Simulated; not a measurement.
# CHSi (doublet): the correlation ladder at distance C2–H3 = 2.880 Å, 6-31G

How much of the correlation energy of CHSi (doublet) does each wave-function method recover here?

The runs use an electronic-structure code, Gaussian basis; 6-31G, core rule «outside noble gas», up to 6 orbitals frozen.

The runs, in order: UHF; CCSD(T) on ROHF; CCSD(T) on UHF; BCCD(T) on ROHF; CISD; CCSDT(Q) on ROHF; CCSDT(Q) on UHF; CISDTQ; CCSDTQ on ROHF; CASSCF and MRCISD+Q, 3 electrons in 3 orbitals; CASSCF and NEVPT2, 3 electrons in 3 orbitals; CASSCF and MRCISD+Q, 9 electrons in 9 orbitals; CASSCF and NEVPT2, 9 electrons in 9 orbitals; Full CI.

19 further runs of the same task are left out: 1 for a mislabelled method, 1 for a known fault of the program, 9 that didn't finish, 8 set aside as unsound or not needed.

### Step 1. What is computed

The geometry derives from a PBE0/def2-TZVP stationary point (not a proven minimum). One bond is set to the value named and the two fragments are kept rigid.

3 atoms, charge 0, spin multiplicity 2.

Atoms are counted from 1 here; the program's logs count them from 0.

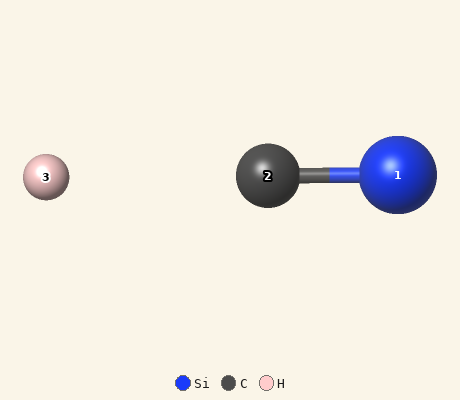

The structure; silicon blue, carbon dark grey, hydrogen pink; atoms are numbered from 1 in the order of the file.

In the tables R marks a restricted open-shell determinant and U an unrestricted one; 'pair' is the active space of 3 electrons in 3 orbitals; 'valence' is the active space of 9 electrons in 9 orbitals; energies count from the table's Hartree-Fock row.

### Step 2. UHF

File in.yaml:

```yaml
crystal:
  periodic: [false, false, false]
  atoms:
    - {symbol: Si, position_ang: [0.000000, 0.000000, -2.081634]}
    - {symbol: C, position_ang: [0.000000, 0.000000, -0.399183]}
    - {symbol: H, position_ang: [0.000000, 0.000000, 2.480817]}
basis:
  gaussian: {orbitals: 6-31G}
magnetization: {spin_polarized: true, initial_magnetization: 1}
hamiltonian: {xc: hf}
output: {orbitals: {seedname: orbitals}}
```

On the command line:

```sh
$ dft run in.yaml --threads 1 --pin off --events-out ev --progress --plain --max-ram 2393MiB
```

The log of the run:

```text
Functional definition: HF
  name "HF"
  cite "Fock, Z. Phys. 61, 126 (1930) doi:10.1007/BF01340294"
  parent pbe
  exchange = exact_x
  correlation = 0
299 factors; integrals over basis functions are off by at most 9.7e-5 eV
mean field evaluation 1: about -8892.7335 eV, gradient 1.5e1 eV
mean field evaluation 2: about -8892.7364 eV, gradient 1.5e1 eV
mean field evaluation 4: about -8896.4799 eV, gradient 3.9e0 eV
mean field evaluation 8: about -8896.9649 eV, gradient 2.9e-1 eV
mean field evaluation 16: about -8899.0904 eV, gradient 8.1e-1 eV
mean field evaluation 32: about -8899.1701 eV, gradient 5.8e-4 eV
mean field evaluation 64: about -8898.9650 eV, gradient 6.0e-2 eV
mean field evaluation 96: about -8890.1715 eV, gradient 1.2e1 eV
mean field evaluation 128: about -8895.4580 eV, gradient 8.6e0 eV
mean field evaluation 160: about -8899.1555 eV, gradient 6.5e0 eV
mean field evaluation 192: about -8897.9856 eV, gradient 9.7e0 eV
mean field evaluation 224: about -8898.4204 eV, gradient 6.3e-1 eV
mean field evaluation 256: about -8896.9644 eV, gradient 2.9e-1 eV
mean field evaluation 288: about -8899.9812 eV, gradient 9.2e-6 eV
mean field -8899.98124594 eV, -327.0682781642 hartree, gradient 8.6e-6 eV, S^2 2.245140; 8 other end points of the search recorded, 0 dependent functions left out
reference -8899.98124594 eV, -327.0682781642 hartree; 11, 10 occupied and 13, 14 virtual orbitals, 299 factors
Total energy: -8899.98124594 eV, -327.0682781642 hartree
```

It took 0.6 s on 1 thread of Arm Neoverse V1, shared host.

From the report: ⟨S²⟩ of the determinant 2.245 (pure doublet: 0.75). The determinant is far from a pure spin state, so its energy mixes those of several spin states (harmless only where they are near-degenerate, as at dissociation).

### Step 3. CCSD(T) on ROHF

in.yaml: that of step 2 with these lines changed.

```diff
@@ -8,4 +8,4 @@
   gaussian: {orbitals: 6-31G}
-magnetization: {spin_polarized: true, initial_magnetization: 1}
-hamiltonian: {xc: hf}
-output: {orbitals: {seedname: orbitals}}
+magnetization: {spin_polarized: false, initial_magnetization: 1}
+correlation: {method: ccsd_t, electrons: outside_noble_gas}
+output: {forces: true}
```

Same command.

The log of the run, cut to the lines that bear on the results:

```text
Functional definition: HF
  name "HF"
  cite "Fock, Z. Phys. 61, 126 (1930) doi:10.1007/BF01340294"
  parent pbe
[...]
299 factors; integrals over basis functions are off by at most 9.7e-5 eV
[...]
mean field -8897.35966929 eV, -326.9719369993 hartree, gradient 2.0e-6 eV, S^2 0.750000; 9 other end points of the search recorded, 0 dependent functions left out
[...]
determinant -8897.35966929 eV, -326.9719369993 hartree, with singles and doubles -8900.94030528 eV, -327.1035229449 hartree
determinant -8896.95516867 eV, -326.9570718760 hartree, with singles and doubles -8902.31033677 eV, -327.1538706737 hartree
determinant -8895.44327879 eV, -326.9015109475 hartree, with singles and doubles -8902.01540497 eV, -327.1430321301 hartree
determinant -8895.44327879 eV, -326.9015109475 hartree, with singles and doubles -8902.01540636 eV, -327.1430321810 hartree
[...]
6 core orbitals not correlated: weight in the atoms' cores, before any rotation towards them, 1.000 or more for the frozen orbitals, at most 0.000 for the correlated occupied ones
reference -8895.44327879 eV, -326.9015109475 hartree; 5, 4 occupied and 13, 14 virtual orbitals, 299 factors
second order -5.49283272 eV of doubles, -0.02280983 eV of singles
cycle   1  -7.43400792 eV  change   -1.5e-6 eV  update   1.9e-6
[...]
cycle   9  -7.43400780 eV  change    3.7e-7 eV  update   1.2e-7
perturbative correction -0.22923029 eV, -0.0084240580 hartree
WARN: these amplitudes may be one of several solutions (largest doubles amplitude 0.18, level shift 5.68 eV)
[...]
Total energy: -8903.10651689 eV, -327.1831297532 hartree
Atom 0 at     0.000000     0.000000    -2.081634 Å, force    -0.000000     0.000000    -3.642020 eV/Å
Atom 1 at     0.000000     0.000000    -0.399183 Å, force    -0.000000    -0.000000     3.880229 eV/Å
Atom 2 at     0.000000     0.000000     2.480817 Å, force     0.000000    -0.000000    -0.238210 eV/Å
Dipole moment:     0.000000    -0.000000    -0.134280 e Å
```

Wall time 2.6 s (1 thread of Arm Neoverse V1, shared host).

From the report: correlation -7.6632 eV; T1 0.244; largest double amplitude 0.18. The report flags that the cluster equations may have other roots.

### Step 4. CCSD(T) on UHF

in.yaml: that of step 3 with these lines changed.

```diff
@@ -8,3 +8,3 @@
   gaussian: {orbitals: 6-31G}
-magnetization: {spin_polarized: false, initial_magnetization: 1}
+magnetization: {spin_polarized: true, initial_magnetization: 1}
 correlation: {method: ccsd_t, electrons: outside_noble_gas}
```

Launched as before.

The log of the run, cut to the lines that bear on the results:

```text
Functional definition: HF
  name "HF"
  cite "Fock, Z. Phys. 61, 126 (1930) doi:10.1007/BF01340294"
  parent pbe
[...]
299 factors; integrals over basis functions are off by at most 9.7e-5 eV
[...]
mean field -8899.98124594 eV, -327.0682781642 hartree, gradient 2.8e-6 eV, S^2 2.245140; 36 other end points of the search recorded, 0 dependent functions left out
determinant -8899.98124594 eV, -327.0682781642 hartree, with singles and doubles -8902.93664599 eV, -327.1768871129 hartree
determinant -8899.17008719 eV, -327.0384686299 hartree, with singles and doubles -8902.10799458 eV, -327.1464347355 hartree
determinant -8899.10174191 eV, -327.0359569874 hartree, with singles and doubles -8902.05226074 eV, -327.1443865544 hartree
determinant -8898.96632904 eV, -327.0309806562 hartree, with singles and doubles -8902.50498877 eV, -327.1610240026 hartree
[...]
6 core orbitals not correlated: weight in the atoms' cores, before any rotation towards them, 1.000 or more for the frozen orbitals, at most 0.000 for the correlated occupied ones
reference -8899.98124594 eV, -327.0682781642 hartree; 5, 4 occupied and 13, 14 virtual orbitals, 299 factors
second order -1.92489271 eV of doubles, -0.00000000 eV of singles
cycle   1  -2.97853638 eV  change   -3.2e-6 eV  update   3.0e-6
[...]
cycle   7  -2.97855159 eV  change   -3.4e-7 eV  update   5.0e-7
perturbative correction -0.11242502 eV, -0.0041315432 hartree
[...]
Total energy: -8903.07222254 eV, -327.1818694594 hartree
Atom 0 at     0.000000     0.000000    -2.081634 Å, force     0.000000    -0.000000    -3.620879 eV/Å
Atom 1 at     0.000000     0.000000    -0.399183 Å, force     0.000000    -0.000000     3.746435 eV/Å
Atom 2 at     0.000000     0.000000     2.480817 Å, force     0.000000     0.000000    -0.125556 eV/Å
Dipole moment:    -0.000000    -0.000000    -0.159671 e Å
```

Run time: 4.7 s. Hardware: 1 thread of Arm Neoverse V1, shared host.

From the report: ⟨S²⟩ of the determinant 2.245 (pure doublet: 0.75); correlation -3.0910 eV; T1 0.089; largest double amplitude 0.17. The determinant is far from a pure spin state, so its energy mixes those of several spin states (harmless only where they are near-degenerate, as at dissociation).

### Step 5. BCCD(T) on ROHF

in.yaml: that of step 4 with these lines changed.

```diff
@@ -8,4 +8,3 @@
   gaussian: {orbitals: 6-31G}
-magnetization: {spin_polarized: true, initial_magnetization: 1}
-correlation: {method: ccsd_t, electrons: outside_noble_gas}
-output: {forces: true}
+magnetization: {spin_polarized: false, initial_magnetization: 1}
+correlation: {method: bccd_t, electrons: outside_noble_gas}
```

Launched as before.

The log of the run, cut to the lines that bear on the results:

```text
Functional definition: HF
  name "HF"
  cite "Fock, Z. Phys. 61, 126 (1930) doi:10.1007/BF01340294"
  parent pbe
[...]
299 factors; integrals over basis functions are off by at most 9.7e-5 eV
[...]
mean field -8897.35966929 eV, -326.9719369993 hartree, gradient 2.0e-6 eV, S^2 0.750000; 9 other end points of the search recorded, 0 dependent functions left out
[...]
determinant -8897.35966929 eV, -326.9719369993 hartree, with singles and doubles -8900.94030528 eV, -327.1035229449 hartree
determinant -8896.95516867 eV, -326.9570718760 hartree, with singles and doubles -8902.31033677 eV, -327.1538706737 hartree
determinant -8895.44327879 eV, -326.9015109475 hartree, with singles and doubles -8902.01540497 eV, -327.1430321301 hartree
determinant -8895.44327879 eV, -326.9015109475 hartree, with singles and doubles -8902.01540636 eV, -327.1430321810 hartree
determinant -8896.95516867 eV, -326.9570718760 hartree, with singles and doubles -8902.31408736 eV, -327.1540085052 hartree
determinant -8895.44327879 eV, -326.9015109475 hartree, with singles and doubles -8902.87728517 eV, -327.1747056429 hartree
determinant -8895.44327879 eV, -326.9015109475 hartree, with singles and doubles -8902.87728293 eV, -327.1747055608 hartree
unrestricted determinant -8899.98124594 eV, -327.0682781642 hartree, S^2 2.2451
6 core orbitals not correlated: weight in the atoms' cores, before any rotation towards them, 1.000 or more for the frozen orbitals, at most 0.000 for the correlated occupied ones
reference -8895.44327879 eV, -326.9015109475 hartree; 5, 4 occupied and 13, 14 virtual orbitals, 299 factors
second order -5.49283272 eV of doubles, -0.02280983 eV of singles
cycle   1  -7.59764826 eV  change   -1.6e-1 eV  update   8.5e-2
[...]
cycle  24  -7.46669082 eV  change    2.2e-7 eV  update   3.5e-6
perturbative correction -0.16879142 eV, -0.0062029704 hartree
WARN: these amplitudes may be one of several solutions (largest doubles amplitude 0.15, level shift 5.68 eV)
Total energy: -8903.07876103 eV, -327.1821097443 hartree
```

It took 2.8 s on 1 thread of Arm Neoverse V1, shared host.

From the report: correlation -7.6355 eV; largest double amplitude 0.15. The report flags that the cluster equations may have other roots.

### Step 6. CISD

in.yaml: that of step 5 with these lines changed.

```diff
@@ -9,2 +9,2 @@
 magnetization: {spin_polarized: false, initial_magnetization: 1}
-correlation: {method: bccd_t, electrons: outside_noble_gas}
+correlation: {active_space: {ras: {orbitals: [4, 1, 13], electrons: 9, max_holes: 2, max_particles: 2}, fixed_orbitals: true}}
```

The command is unchanged.

The log of the run:

```text
Functional definition: HF
  name "HF"
  cite "Fock, Z. Phys. 61, 126 (1930) doi:10.1007/BF01340294"
  parent pbe
  exchange = exact_x
  correlation = 0
299 factors; integrals over basis functions are off by at most 9.7e-5 eV
mean field evaluation 1: about -8892.8936 eV, gradient 1.9e1 eV
mean field evaluation 2: about -8892.8964 eV, gradient 1.9e1 eV
mean field evaluation 4: about -8895.8623 eV, gradient 6.4e0 eV
mean field evaluation 8: about -8896.9237 eV, gradient 1.1e0 eV
mean field evaluation 16: about -8897.0077 eV, gradient 8.7e-1 eV
mean field evaluation 32: about -8896.4918 eV, gradient 4.3e0 eV
mean field evaluation 64: about -8894.4421 eV, gradient 1.7e1 eV
mean field evaluation 96: about -8895.4230 eV, gradient 1.1e0 eV
mean field evaluation 128: about -8896.9552 eV, gradient 2.8e-6 eV
mean field -8897.35966929 eV, -326.9719369993 hartree, gradient 2.0e-6 eV, S^2 0.750000; 8 other end points of the search recorded, 0 dependent functions left out
reference -8897.35966929 eV, -326.9719369993 hartree; 11, 10 occupied and 13, 14 virtual orbitals, 299 factors
state -8900.92541040 eV, -327.1029755683 hartree
Total energy: -8900.92541040 eV, -327.1029755683 hartree
```

Run time: 0.84 s. Hardware: 1 thread of Arm Neoverse V1, shared host.

From the report: 1,712 determinants.

### Step 7. CCSDT(Q) on ROHF

in.yaml: that of step 6 with these lines changed.

```diff
@@ -9,2 +9,2 @@
 magnetization: {spin_polarized: false, initial_magnetization: 1}
-correlation: {active_space: {ras: {orbitals: [4, 1, 13], electrons: 9, max_holes: 2, max_particles: 2}, fixed_orbitals: true}}
+correlation: {method: ccsdt_q, electrons: outside_noble_gas}
```

Launched as before.

The log of the run, cut to the lines that bear on the results:

```text
Functional definition: HF
  name "HF"
  cite "Fock, Z. Phys. 61, 126 (1930) doi:10.1007/BF01340294"
  parent pbe
[...]
502 factors; integrals over basis functions are off by at most 5.8e-8 eV
[...]
mean field -8897.35975925 eV, -326.9719403052 hartree, gradient 1.9e-6 eV, S^2 0.750000; 7 other end points of the search recorded, 0 dependent functions left out
[...]
determinant -8897.35975925 eV, -326.9719403052 hartree, with singles and doubles -8900.94040267 eV, -327.1035265240 hartree
determinant -8896.95527801 eV, -326.9570758939 hartree, with singles and doubles -8902.31043269 eV, -327.1538741987 hartree
determinant -8895.44336769 eV, -326.9015142145 hartree, with singles and doubles -8902.01549541 eV, -327.1430354534 hartree
determinant -8895.44336769 eV, -326.9015142145 hartree, with singles and doubles -8902.01549635 eV, -327.1430354882 hartree
determinant -8896.95527801 eV, -326.9570758939 hartree, with singles and doubles -8902.31418208 eV, -327.1540119862 hartree
determinant -8895.44336769 eV, -326.9015142145 hartree, with singles and doubles -8902.87739409 eV, -327.1747096457 hartree
determinant -8895.44336769 eV, -326.9015142145 hartree, with singles and doubles -8902.87738856 eV, -327.1747094425 hartree
unrestricted determinant -8899.98133451 eV, -327.0682814191 hartree, S^2 2.2451
6 core orbitals not correlated: weight in the atoms' cores, before any rotation towards them, 1.000 or more for the frozen orbitals, at most 0.000 for the correlated occupied ones
reference -8895.44336769 eV, -326.9015142145 hartree; 5, 4 occupied and 13, 14 virtual orbitals, 502 factors
second order -5.49288178 eV of doubles, -0.02280933 eV of singles
cycle   1  -7.43402416 eV  change    2.2e-6 eV  update   4.8e-2
[...]
cycle  59  -7.71257781 eV  change    1.5e-7 eV  update   1.6e-7
perturbative correction -0.04197871 eV, -0.0015426890 hartree
WARN: these amplitudes may be one of several solutions (largest doubles amplitude 0.64, level shift 5.68 eV)
Total energy: -8903.19792421 eV, -327.1864889103 hartree
```

It took 11 s on 1 thread of Arm Neoverse V1, shared host.

From the report: correlation -7.7546 eV; T1 0.086; largest double amplitude 0.64. The report flags that the cluster equations may have other roots.

### Step 8. CCSDT(Q) on UHF

in.yaml: that of step 7 with these lines changed.

```diff
@@ -8,3 +8,3 @@
   gaussian: {orbitals: 6-31G}
-magnetization: {spin_polarized: false, initial_magnetization: 1}
+magnetization: {spin_polarized: true, initial_magnetization: 1}
 correlation: {method: ccsdt_q, electrons: outside_noble_gas}
```

Same command.

The log of the run, cut to the lines that bear on the results:

```text
Functional definition: HF
  name "HF"
  cite "Fock, Z. Phys. 61, 126 (1930) doi:10.1007/BF01340294"
  parent pbe
[...]
502 factors; integrals over basis functions are off by at most 5.8e-8 eV
[...]
mean field -8899.98133451 eV, -327.0682814191 hartree, gradient 2.7e-6 eV, S^2 2.245138; 36 other end points of the search recorded, 0 dependent functions left out
determinant -8899.98133451 eV, -327.0682814191 hartree, with singles and doubles -8902.93674266 eV, -327.1768906656 hartree
determinant -8899.17017114 eV, -327.0384717154 hartree, with singles and doubles -8902.10808161 eV, -327.1464379336 hartree
determinant -8899.10186428 eV, -327.0359614845 hartree, with singles and doubles -8902.05236557 eV, -327.1443904069 hartree
determinant -8898.96643459 eV, -327.0309845349 hartree, with singles and doubles -8902.50509316 eV, -327.1610278391 hartree
[...]
determinant -8898.66635089 eV, -327.0199566626 hartree, with singles and doubles -8902.55972812 eV, -327.1630356366 hartree
determinant -8898.66511115 eV, -327.0199111029 hartree, with singles and doubles -8902.56000416 eV, -327.1630457811 hartree
determinant -8898.66261314 eV, -327.0198193028 hartree, with singles and doubles -8902.54923610 eV, -327.1626500622 hartree
6 core orbitals not correlated: weight in the atoms' cores, before any rotation towards them, 1.000 or more for the frozen orbitals, at most 0.000 for the correlated occupied ones
reference -8899.98133451 eV, -327.0682814191 hartree; 5, 4 occupied and 13, 14 virtual orbitals, 502 factors
second order -1.92491218 eV of doubles, -0.00000000 eV of singles
cycle   1  -2.26831986 eV  change   -3.4e-1 eV  update   9.7e-2
[...]
cycle  46  -3.14509181 eV  change   -2.0e-7 eV  update   3.3e-7
perturbative correction -0.02436237 eV, -0.0008953007 hartree
Total energy: -8903.15078869 eV, -327.1847567120 hartree
```

It took 9 s on 1 thread of Arm Neoverse V1, shared host.

From the report: ⟨S²⟩ of the determinant 2.245 (pure doublet: 0.75); correlation -3.1695 eV; T1 0.094; largest double amplitude 0.19. The determinant is far from a pure spin state, so its energy mixes those of several spin states (harmless only where they are near-degenerate, as at dissociation).

### Step 9. CISDTQ

in.yaml: that of step 8 with these lines changed.

```diff
@@ -8,3 +8,3 @@
   gaussian: {orbitals: 6-31G}
-magnetization: {spin_polarized: true, initial_magnetization: 1}
-correlation: {method: ccsdt_q, electrons: outside_noble_gas}
+magnetization: {spin_polarized: false, initial_magnetization: 1}
+correlation: {active_space: {ras: {orbitals: [4, 1, 13], electrons: 9, max_holes: 4, max_particles: 4}, fixed_orbitals: true}}
```

Same command.

The log of the run:

```text
Functional definition: HF
  name "HF"
  cite "Fock, Z. Phys. 61, 126 (1930) doi:10.1007/BF01340294"
  parent pbe
  exchange = exact_x
  correlation = 0
299 factors; integrals over basis functions are off by at most 9.7e-5 eV
mean field evaluation 1: about -8892.8936 eV, gradient 1.9e1 eV
mean field evaluation 2: about -8892.8964 eV, gradient 1.9e1 eV
mean field evaluation 4: about -8895.8623 eV, gradient 6.4e0 eV
mean field evaluation 8: about -8896.9237 eV, gradient 1.1e0 eV
mean field evaluation 16: about -8897.0077 eV, gradient 8.7e-1 eV
mean field evaluation 32: about -8896.4918 eV, gradient 4.3e0 eV
mean field evaluation 64: about -8894.4421 eV, gradient 1.7e1 eV
mean field evaluation 96: about -8895.4230 eV, gradient 1.1e0 eV
mean field evaluation 128: about -8896.9552 eV, gradient 2.8e-6 eV
mean field -8897.35966929 eV, -326.9719369993 hartree, gradient 2.0e-6 eV, S^2 0.750000; 8 other end points of the search recorded, 0 dependent functions left out
reference -8897.35966929 eV, -326.9719369993 hartree; 11, 10 occupied and 13, 14 virtual orbitals, 299 factors
state -8903.08215986 eV, -327.1822346489 hartree
Total energy: -8903.08215986 eV, -327.1822346489 hartree
```

It took 11 s on 1 thread of Arm Neoverse V1, shared host.

From the report: 253,844 determinants.

[end of part 1 of 2]
